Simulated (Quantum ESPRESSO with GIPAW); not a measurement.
# Reading a static ¹¹⁹Sn powder pattern: SnClF

SnClF, tetragonal, space group P4/nmm (No. 129). Shieldings were computed by the GIPAW method with PBEsol in Quantum ESPRESSO, after the atoms had been relaxed in the given cell. The plot shows what the Sn site would give in a powder that doesn't spin, from the shielding tensor alone; couplings to other nuclei are left out, and 1.3 ppm of broadening is added. No reference line is used, so all values count from the isotropic shift.

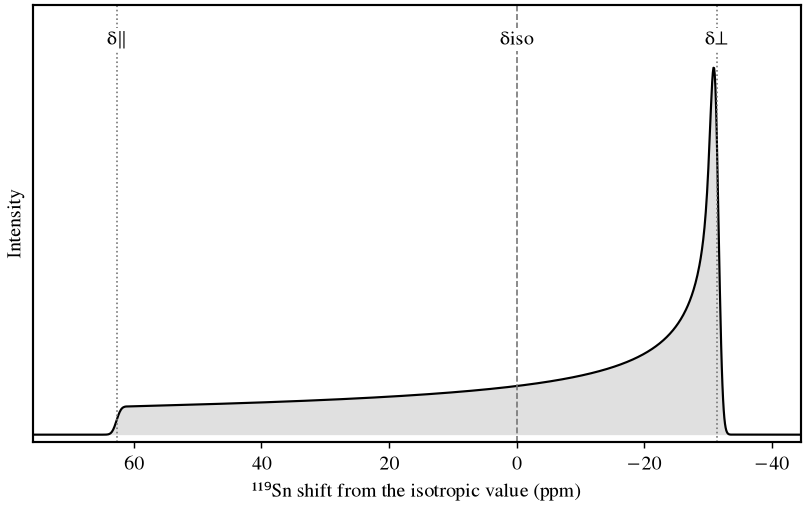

Each Sn atom has four F and four Cl at 2.50 to 3.05 Å. Two of the three principal shifts coincide, so the pattern has one high edge at δ⊥ = −31.4 ppm, where the field lies across the unique axis, and runs out at δ∥ = 62.7 ppm, where it lies along it. Far more crystallites have the axis across the field than along it, which is why the edge at δ⊥ is the high one. The span is 94.1 ppm. Fast spinning at the magic angle would gather all this into one line at zero, the mean of the three. No spin–orbit coupling is included, which matters for Sn and for light atoms bound to it. The structure is taken as given: this run doesn't tell whether it is the form that the compound takes at room conditions.

Wall times in the study that this comes from, which may hold more runs than are used here (PBEsol, SnClF, 6 atoms, k-mesh 7×7×4, cutoff 55 Ry), all on 4 MPI ranks of AMD EPYC 7R43 (Zen 3), shared host:

| program | run | wall time |
| --- | --- | --- |
| Quantum ESPRESSO's pw.x | SCF | 30 s |
| Quantum ESPRESSO's gipaw.x | NMR shieldings | 5.3 min |

Each time is that of one step. Some steps read the files of earlier runs, which need not all be listed here.

[This study's Quantum ESPRESSO runs used a patched development version (8.0dev).]
